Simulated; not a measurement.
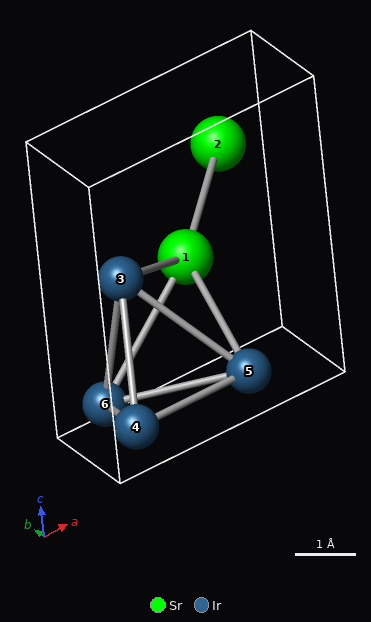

**Figure 1.** The starting structure (ball-and-stick view of the reduced cell, seen slightly off an axis; atoms are numbered from 1 in the order of the input). An atom can appear more than once, as a periodic image. Near neighbours in the periodic cell (some may lie outside the picture): Sr has 12 Ir at 3.11 to 3.22 Å and 4 Sr at 3.27 to 3.34 Å; Ir has 6 Ir at 2.66 to 2.75 Å and 6 Sr at 3.11 to 3.22 Å.

SrIr2: geometry relaxation

System: SrIr2 (6 atoms in the cell).
Method: DFT PBEsol, scalar-relativistic, plane waves, PAW, no spin polarisation.

The structure derives from an entry of the Crystallography Open Database. It belongs to a series of runs on one base structure; here: shear of c along a, cell held, atoms relaxed: +4.0 %. Figures and captions count atoms from 1; the log counts them from 0 in places.

Input file:
```yaml
crystal:
  lattice:
    - [0.0, 3.8197257556, 3.8197257556]
    - [3.8197257556, 0.0, 3.8197257556]
    - [3.8197257556, 3.9444774764, 0.1247517208]
  atoms:
    - { symbol: Sr, position: [0.5, 0.5, 0.5] }
    - { symbol: Sr, position: [0.75, 0.75, 0.75] }
    - { symbol: Ir, position: [0.125, 0.125, 0.125] }
    - { symbol: Ir, position: [0.625, 0.125, 0.125] }
    - { symbol: Ir, position: [0.125, 0.125, 0.625] }
    - { symbol: Ir, position: [0.125, 0.625, 0.125] }
basis:
  ecutwfc: 420
kpoints:
  mp_grid: { grid: [8, 8, 8] }
hamiltonian:
  xc: pbesol
scf:
  occupations: { method: gaussian, width: 0.1 }
output:
  forces: true
  stress: true
  eigenvalues: true
  write_density: true
  write_potential: true
  elf: true
  volumetric_format: npy
relax:
  adjacent_minimum: "off"
  f_tol: 0.008
  max_steps: 40
```

Launch command:
```bash
dft run input.yaml --threads 1 --pin off --max-ram 2560MiB --backend cpu --events-out ev --progress --plain --runs-dir out
```

Log:
```
Warning: output.stress: scf.convergence.dr2_threshold = 6.4e-8 eV (the default of a walk held to its f_tol) is looser than the 6e-10 eV advised for a printed stress (1e-10 eV for each atom of the cell: 6). What an SCF threshold leaves in a stress goes as its square root, and in the free energy as the threshold itself, and one threshold admits the most on a small cell: of the crystals measured, under no hybrid functional and no lock of the moments, on runs that ended without the residual-converged pass, on stresses that held no estimate of that error, the worst erred by over 100 MPa in a component at 1e-7 eV an atom and by under 5 at 1e-10. Every solve of this run answers to scf.convergence.dr2_threshold, and the tensor of one is reported: a single SCF on the reported geometry and on this run's grids (its basis.xc_grid and basis.ecutrho_ratio typed), with scf.convergence.dr2_threshold at 6e-10 eV or tighter, prints it and tightens no other solve. Else set scf.convergence.dr2_threshold to 6e-10 eV or tighter. The threshold is an SCF's pass mark: one that does not reach it within its budget of iterations ends unconverged, or closes short of it on a stop that the run arms, and scf.convergence.dr2_threshold's page says what that costs each kind of run
Engine: dft, x86_64-unknown-linux-gnu
Pseudopotentials: kind: paw
Pseudopotential: Sr, paw, valence charge 10, recommended cutoff 420 eV (normal), Sr.paw
Pseudopotential: Ir, paw, valence charge 17, recommended cutoff 420 eV (normal), Ir.paw
Functional definition: PBEsol
  exchange = pbesol_x
  correlation = pbesol_c
Crystal: 6 atoms, lattice volume = 111.462 Å³
Basis set: ecut = 420 eV, 2153 PW (Γ), exchange–correlation on 80×80×80 points (8 copies of the dense FFT grid, shifted against one another)
Bands: 53, of which v1, the nominal top of the filled ones, is band 44 counted from 1 (43 counted from 0)
Symmetry: 2 space group operations
Space group: P-1 (ITA 2), of the structure as read, at distance tolerance 4.8e-5 Å
k-points: 260 of 512
Non-local potential: Sr, projectors of the file, l = 0: 3, l = 1: 2, l = 2: 2
Non-local potential: Ir, projectors of the file, l = 0: 3, l = 1: 2, l = 2: 2, l = 3: 1
PAW form: soft (Blöchl's): semilocal exchange-correlation on the pseudo side does not see the compensation charge
PAW frozen core: Sr, regenerated for the run's functional, and the local potential with it (the file was generated under x = pbe(κ = 0.804, μ = 0.2195149727645171), c = pbe(β = 0.06672455060314922))
PAW frozen core: Ir, regenerated for the run's functional, and the local potential with it (the file was generated under x = pbe(κ = 0.804, μ = 0.2195149727645171), c = pbe(β = 0.06672455060314922))
PAW one-centre angular grid: Sr, 110 points (default); XC on 64 Gauss nodes
PAW one-centre angular grid: Ir, 590 points (default); XC on 64 Gauss nodes
Initial density: superposition of atomic densities (neutral atoms: chi_scale 0, normalization atom), corrected by the library's trained network
Initial wavefunctions: pseudopotential atomic-orbital guess
Functional: x = pbesol(κ = 0.804, μ = 0.12345679012345678), c = pbesol(β = 0.046)
SCF iter   1: F=—  HF=-54181.915512 eV  |F-HF|=—  |Δ(HF+E_count)|=         —  Δρ=5.59e-3  dr2=2.18e-2  ethr=1.77e-3  ⟨swp⟩=8.4  Hψ=59321  notcnv=0  defer=82
preconditioner: auto → Kerker (q_TF=auto, 2.623 Å⁻¹)  [metal: Δε(μ)=0.006 eV  Ē_g=8.503 eV  σ=0.100 eV  W_gap=0.03  n_scr=26 (ndim 8)  ℏωp=25.4 eV  f_vac=0.000  D(μ)=6.59/eV (n_scr^D=60)]
SCF iter   2: F=—  HF=-54181.917200 eV  |F-HF|=—  |Δ(HF+E_count)|=   1.69e-3  Δρ=3.27e-3  dr2=1.10e-2  ethr=2.48e-5  ⟨swp⟩=2.4  Hψ=22189  notcnv=0  defer=129
SCF iter   3: F=—  HF=-54181.915086 eV  |F-HF|=—  |Δ(HF+E_count)|=   2.11e-3  Δρ=6.65e-4  dr2=4.03e-4  ethr=1.25e-5  ⟨swp⟩=2.0  Hψ=18120  notcnv=0  defer=129
SCF iter   4: F=—  HF=-54181.915012 eV  |F-HF|=—  |Δ(HF+E_count)|=   7.39e-5  Δρ=2.06e-4  dr2=9.56e-5  ethr=4.58e-7  ⟨swp⟩=2.4  Hψ=23763  notcnv=0  defer=129
SCF iter   5: F=—  HF=-54181.915005 eV  |F-HF|=—  |Δ(HF+E_count)|=   6.76e-6  Δρ=1.01e-4  dr2=3.58e-5  ethr=1.09e-7  ⟨swp⟩=1.0  Hψ=13276  notcnv=0  defer=129
SCF iter   6: F=—  HF=-54181.915000 eV  |F-HF|=—  |Δ(HF+E_count)|=   5.50e-6  Δρ=5.10e-5  dr2=9.13e-6  ethr=4.07e-8  ⟨swp⟩=1.2  Hψ=13318  notcnv=0  defer=129
SCF iter   7: F=-54181.914997 eV  HF=-54181.914998 eV  |F-HF|=5.66e-7  |Δ(HF+E_count)|=   2.02e-6  Δρ=1.40e-5  dr2=6.40e-7  ethr=1.82e-9  ⟨swp⟩=14.3  Hψ=111020  notcnv=0
SCF 1 converged in 7 iterations: F = -54181.914997 eV  dr2 = 6.40e-7
  greatest PAW one-centre occupation: 1.000 electrons in one spin orbital (limit 2), on the Ir atom at site 3 (counted from 0), in its partial waves of l = 0
relax step   1: F+E_penalty+E_count = -54181.91499696 eV  Δ(F+E_penalty+E_count) = +0.000e0 eV  max|allowed force component| = 6.367e-3 eV/Å  Δτ_max = 0.0000 Å  (7 SCF iters, dr2 threshold 1.60e-6 eV, accepted)
Initial density: handed on by an earlier stage of this run
Initial wavefunctions: those handed on with the density
iter 1 solved again at ethr=7.28e-10 eV; its pass at ethr=3.10e-3 eV (dr2=6.41e-7 eV) is discarded
SCF iter   1: F=—  HF=-54181.914997 eV  |F-HF|=—  |Δ(HF+E_count)|=         —  Δρ=1.40e-5  dr2=6.41e-7  ethr=7.28e-10  ⟨swp⟩=1.0  Hψ=33800  notcnv=0
preconditioner: auto → Kerker (q_TF=auto, 2.623 Å⁻¹)  [metal: Δε(μ)=0.001 eV  Ē_g=8.508 eV  σ=0.100 eV  W_gap=0.00  n_scr=26 (ndim 8)  ℏωp=25.4 eV  f_vac=0.000  D(μ)=6.65/eV (n_scr^D=60)]
SCF iter   2: F=—  HF=-54181.914997 eV  |F-HF|=—  |Δ(HF+E_count)|=   3.34e-8  Δρ=8.54e-6  dr2=2.66e-7  ethr=7.28e-10  ⟨swp⟩=1.0  Hψ=13245  notcnv=0
iter 3 did not close the SCF: its close was put off for the readings that it lacked (scf_convergence_deferred on its scf_iter line)
SCF iter   3: F=-54181.914997 eV  HF=-54181.914997 eV  |F-HF|=9.50e-9  |Δ(HF+E_count)|=   6.70e-8  Δρ=2.37e-6  dr2=1.36e-8  ethr=3.02e-10  ⟨swp⟩=2.0  Hψ=17012  notcnv=0
iter 4 did not close the SCF: its close was put off for the readings that it lacked (scf_convergence_deferred on its scf_iter line)
SCF iter   4: F=-54181.914997 eV  HF=-54181.914997 eV  |F-HF|=2.91e-11  |Δ(HF+E_count)|=   4.49e-9  Δρ=4.03e-7  dr2=1.44e-10  ethr=1.55e-11  ⟨swp⟩=2.0  Hψ=18422  notcnv=0
iter 5 did not close the SCF: its close was put off for the readings that it lacked (scf_convergence_deferred on its scf_iter line)
SCF iter   5: F=-54181.914997 eV  HF=-54181.914997 eV  |F-HF|=0.00e0  |Δ(HF+E_count)|=  7.28e-12  Δρ=1.03e-7  dr2=1.03e-11  ethr=1.00e-12  ⟨swp⟩=1.0  Hψ=13248  notcnv=0
SCF iter   6: F=-54181.914997 eV  HF=-54181.914997 eV  |F-HF|=7.28e-12  |Δ(HF+E_count)|=  7.28e-12  Δρ=3.08e-8  dr2=8.82e-13  ethr=1.00e-12  ⟨swp⟩=5.0  Hψ=63074  notcnv=0
SCF 2 converged in 6 iterations: F = -54181.914997 eV  dr2 = 8.82e-13
relax step   2: F+E_penalty+E_count = -54181.91499736 eV  Δ(F+E_penalty+E_count) = -4.067e-7 eV  max|allowed force component| = 6.349e-3 eV/Å  Δτ_max = 0.0000 Å  (6 SCF iters, accepted)
```

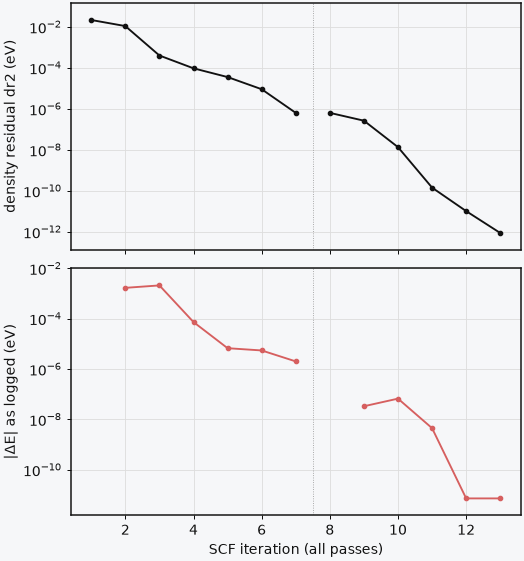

**Figure 2.** Convergence of the self-consistent field: density residual dr2 and size of the energy change against the SCF iteration. The dotted lines part the SCF passes of the relaxation: geometry steps, rejected trials and re-solves on a re-selected basis. The passes take 7 and 6 iterations.

```
SCF converged after 6 iterations
Free energy (F): -54181.914997 eV
Harris-Foulkes:  -54181.914997 eV  (|F-HF|=7.28e-12)
Internal energy: -54181.881750 eV  (E = F + TS)
E sigma→0 (E₀):  -54181.898374 eV
Entropy (-TS):   -0.033247 eV (-5.541 meV/atom)
Fermi energy:    17.366732 eV
--- Per-component energies (eV) ---
  E_band       = -800.925397
  E_kinetic    = 2988.806744
  E_local      = -7604.336652  (includes V_loc(G=0)·N_el)
  E_nonlocal   = 716.958754
  E_hartree    = 2822.347636
  E_xc         = -1410.418140
  E_vxc        = -1523.387253  (∫ρ·V_xc dr)
  E_paw        = -41645.297078  (= ΣΔE_a)
  E_vpaw       = -1023.662486  (= ΣTr[D̂ρ^β])
  E_aug_tail   = 0.000215  (compensation charges beyond the density's cutoff)
  E_ewald      = -10051.273064
  E_core_change = 1.329834  (= ΣΔE_core)
  E_smearing   = -0.033247  (= −TS)
  E_closure    = 0.000000  (closes the sum)
  Σ components = -54181.914997   (vs F -54181.914997, Δ=0.00e0)
--- Forces (eV/Å), atoms counted from 1 ---
  atom   1  Sr     0.00274785    -0.00634940    -0.00560048
  atom   2  Sr    -0.00274785     0.00634940     0.00560048
  atom   3  Ir     0.00000000     0.00000000     0.00000000
  atom   4  Ir     0.00000000     0.00000000     0.00000000
  atom   5  Ir     0.00000000     0.00000000     0.00000000
  atom   6  Ir     0.00000000     0.00000000     0.00000000
  max |Σ_I F_I| component: 0.00e0 eV/Å
--- Stress (GPa, compression-positive) ---
        0.037884      -1.138167      -1.058718
       -1.138167      -1.505762      -0.035029
       -1.058718      -0.035029       1.782449
  P = ⅓ Tr σ = 0.1049 GPa (1.049 kbar)
--- Band table (eV; the first three rows and the last of 260) ---
  k-point 0: bands = ["-74.2793", "-74.2141", "-74.1876", "-74.1357", "-31.7873", "-31.3251", "-31.2880", "-31.2561", "-31.0439", "-31.0229", "-30.8971", "-30.8847", "-30.8709", "-30.7924", "-30.7807", "-30.7632", "-16.4810", "-16.2451", "1.0217", "1.0558", "1.0837", "1.6221", "1.6429", "1.6650", "9.0617", "12.0089", "12.0464", "12.0728", "12.1519", "13.4057", "13.5462", "14.1606", "14.2734", "14.4084", "16.7040", "16.8256", "16.9346", "17.0274", "17.1214", "17.1546", "17.1658", "17.2540", "18.0722", "18.2599", "18.6023", "18.7193", "18.7628", "18.9172", "19.5897", "19.7268", "19.8329", "22.0972", "22.1112"]
  k-point 1: bands = ["-74.2787", "-74.2140", "-74.1882", "-74.1357", "-31.7698", "-31.3210", "-31.2862", "-31.2532", "-31.0408", "-31.0198", "-30.9001", "-30.8993", "-30.8733", "-30.8008", "-30.7866", "-30.7639", "-16.4739", "-16.2519", "1.0161", "1.0591", "1.0792", "1.6208", "1.6350", "1.6734", "9.2276", "12.0848", "12.1578", "12.2015", "12.2329", "13.4658", "13.5995", "14.1180", "14.2932", "14.3736", "16.5090", "16.6846", "16.7687", "16.7828", "16.9245", "17.0963", "17.1256", "17.1590", "17.9178", "18.1195", "18.1751", "18.6954", "18.7924", "18.8508", "19.7270", "19.9813", "20.1587", "21.9663", "21.9887"]
  k-point 2: bands = ["-74.2770", "-74.2138", "-74.1899", "-74.1359", "-31.7235", "-31.3172", "-31.2796", "-31.2444", "-31.0319", "-31.0105", "-30.9356", "-30.9085", "-30.8837", "-30.8210", "-30.8009", "-30.7647", "-16.4547", "-16.2702", "1.0022", "1.0482", "1.0635", "1.6094", "1.6540", "1.6935", "9.6683", "12.2666", "12.3807", "12.4549", "12.6336", "13.6626", "13.7638", "13.9408", "14.3715", "14.4140", "15.8867", "16.2601", "16.2662", "16.3791", "16.3979", "16.6126", "17.0388", "17.0708", "17.1233", "17.6136", "17.6510", "18.8390", "19.3365", "19.4533", "19.7271", "20.4746", "20.5997", "21.6856", "21.7094"]
  k-point 259: bands = ["-74.2775", "-74.2130", "-74.1867", "-74.1394", "-31.6878", "-31.2804", "-31.2596", "-31.2495", "-31.0382", "-30.9910", "-30.9813", "-30.8727", "-30.8659", "-30.8582", "-30.8517", "-30.7920", "-16.4248", "-16.2990", "0.9909", "1.0063", "1.0241", "1.6456", "1.6862", "1.7116", "10.3499", "12.6356", "12.7774", "12.9411", "13.3032", "13.5163", "14.3391", "14.4731", "14.6322", "14.6651", "14.8694", "14.9022", "14.9192", "15.0466", "15.6868", "15.7130", "16.8881", "16.9954", "17.0896", "17.3727", "17.4748", "19.2696", "19.7954", "19.9167", "20.0048", "21.1159", "21.1609", "21.3317", "21.5085"]
--- Relaxed structure (2 steps of the walk, 2 accepted, 0 SCFs on fresh bases) ---
  F+E_penalty+E_count = -54181.91499736 eV   max|allowed force component| = 6.349e-3 eV/Å
  atoms:
    - { symbol: Sr, position: [0.5000000000000001, 0.5, 0.5000000000000001] }
    - { symbol: Sr, position: [0.7500000000000002, 0.7499999999999999, 0.7499999999999998] }
    - { symbol: Ir, position: [0.12500000000000003, 0.125, 0.12500000000000003] }
    - { symbol: Ir, position: [0.625, 0.125, 0.12500000000000006] }
    - { symbol: Ir, position: [0.12500000000000014, 0.12499999999999989, 0.625] }
    - { symbol: Ir, position: [0.12500000000000006, 0.6249999999999999, 0.12499999999999994] }
```

Trajectory as extended XYZ (Å, eV, eV/Å), 2 frames, from step=1 to step=2:
```
6
Lattice="0.0000 3.8197 3.8197 3.8197 0.0000 3.8197 3.8197 3.9445 0.1248" Properties=species:S:1:pos:R:3:forces:R:3 step=1 energy=-54181.91500
Sr    3.8197    3.8821    3.8821    0.0028  -0.0064  -0.0056
Sr    5.7296    5.8232    5.8232   -0.0028   0.0064   0.0056
Ir    0.9549    0.9705    0.9705    0.0000   0.0000   0.0000
Ir    0.9549    2.8804    2.8804    0.0000   0.0000   0.0000
Ir    2.8648    2.9428    1.0329    0.0000   0.0000   0.0000
Ir    2.8648    0.9705    2.8804    0.0000   0.0000   0.0000
6
Lattice="0.0000 3.8197 3.8197 3.8197 0.0000 3.8197 3.8197 3.9445 0.1248" Properties=species:S:1:pos:R:3:forces:R:3 step=2 energy=-54181.91500
Sr    3.8197    3.8821    3.8821    0.0027  -0.0063  -0.0056
Sr    5.7296    5.8232    5.8232   -0.0027   0.0063   0.0056
Ir    0.9549    0.9705    0.9705    0.0000   0.0000   0.0000
Ir    0.9549    2.8804    2.8804    0.0000   0.0000   0.0000
Ir    2.8648    2.9428    1.0329    0.0000   0.0000   0.0000
Ir    2.8648    0.9705    2.8804    0.0000   0.0000   0.0000
```

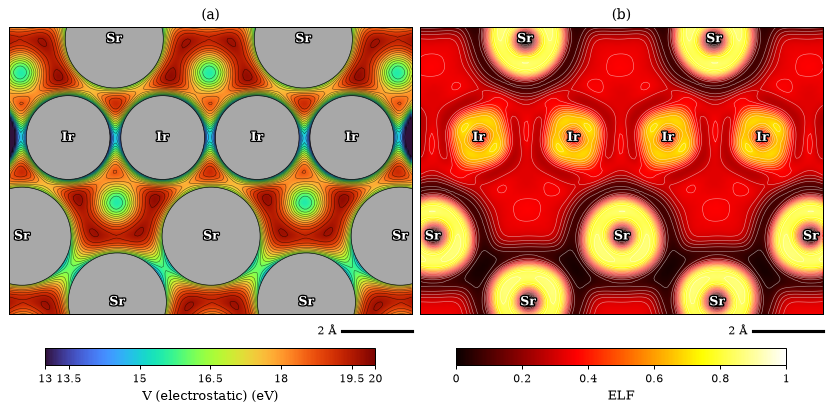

**Figure 3.** (a) electrostatic potential energy of an electron; (b) electron localisation function on the (101̄) plane of the conventional cell. Grey discs, where drawn, cover atomic cores. Sr–Ir (3.11 Å): the ELF is about 0.15 at the midpoint; no localised pair between them. Sr–Sr (3.27 Å): the ELF is about 0 at the midpoint; no localised pair between them. Ir–Ir (2.70 Å): the ELF is about 0.35 at the midpoint (no localised pair between them). Sr–Ir (3.14 Å): the ELF is about 0.15 at the midpoint; no localised pair between them. The strong features right at Sr and Ir lie inside the PAW spheres (semicore, d or f shells) and say nothing about bonding. Outside the cores the potential energy rises away from the atoms and is highest about 1.7 Å from the nearest atoms; outside the discs it spans about 6 eV, and its zero is arbitrary. In a PAW calculation such maps are meaningful between the atoms, not at the nuclei.

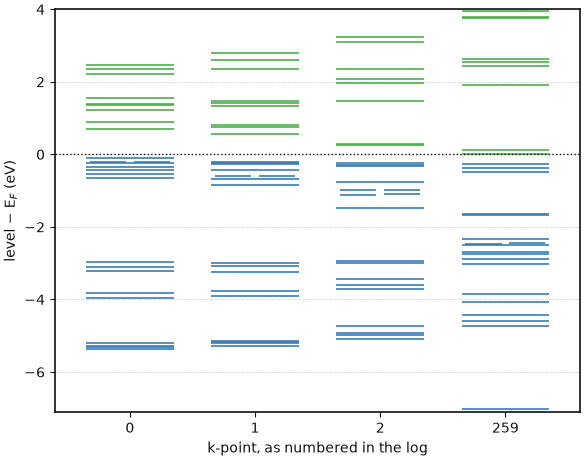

**Figure 4.** Kohn–Sham levels near the Fermi level (dotted) at the few k-points that the log prints; levels within 0.02 eV of each other stand side by side. The system is metallic on the full mesh.

Key numbers:

| quantity | value |
| --- | --- |
| outcome | converged |
| space group (tolerance 0.01 Å) | P-1 (2) |
| electrons treated | 88 |
| free energy | −54181.9150 eV |
| Fermi energy | 17.367 eV |
| gap on the k-point mesh | none (metallic) |
| pressure | 0.10 GPa |
| final volume | 111.46 Å³ |
| largest force (length of the vector) at the end | 0.009 eV/Å |
| final cell | a = 5.402 Å, b = 5.402 Å, c = 5.492 Å, α = 59.48°, β = 58.41°, γ = 60.00° |
| hardware | 1 thread of Intel Xeon (Granite Rapids), 16 GiB of memory available, shared host |
| wall time | 79 s |
| peak memory | 1.2 GiB |

Notes:

Warnings of the run: the SCF threshold is looser than advised for the printed stress. Spin–orbit coupling is left out, which matters for Ir.
